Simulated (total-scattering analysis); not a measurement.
# Thermal motion in rutile-type SiO₂

576 atoms of rutile-type SiO₂ were heated step by step at zero pressure. The method: classical molecular dynamics, Morse and Coulomb pair potential with partial charges (Pedone, Malavasi, Menziani, Cormack and Segre, J. Phys. Chem. B 110, 11780 (2006)). On the left stands the X-ray G(r) at three temperatures, each an average over 5.2 ps, on the right the mean square displacement along one direction. The runs at 1840 and 2800 K are left out, neither a sound crystal nor a full liquid.

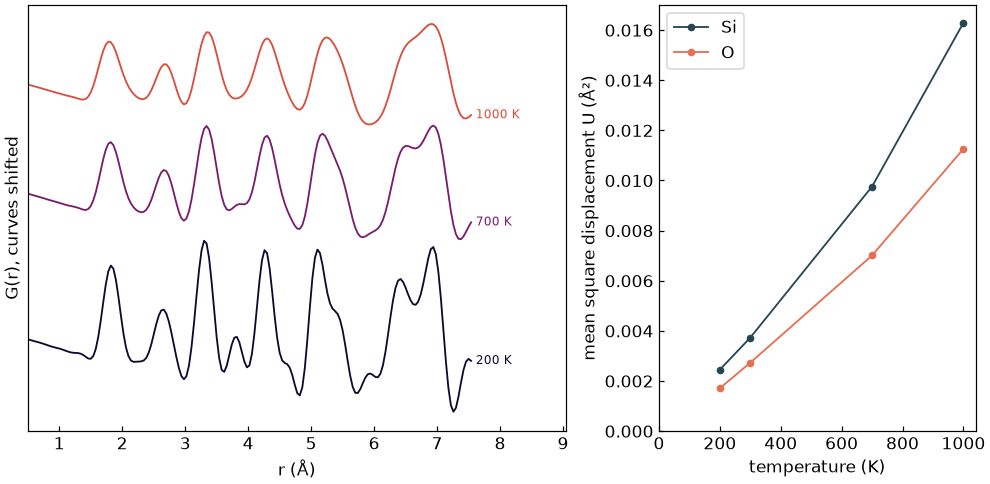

The peaks of G(r) are the distances between atoms; small ripples between them can come from the limited range of Q. Heating makes them wider and lower, since every atom swings further: U of O grows from 0.0017 Å² at 200 K to 0.011 Å² at 1000 K. Over that range T rises 5.0-fold and U 6.6-fold, more than in proportion, since the vibrations aren't quite harmonic. The motion is classical, so U goes to zero with the temperature; real atoms keep their zero-point motion. None of the runs shown melted in its few picoseconds. A small perfect crystal without a surface can be heated well beyond its melting point before it melts.

Unless a measurement is named, the values are calculated.

Cost of the run (LAMMPS, dynamics of 58198 steps in all, SiO2, 576 atoms): 3.6 min of wall time on 1 thread of Arm Neoverse V1, shared host.
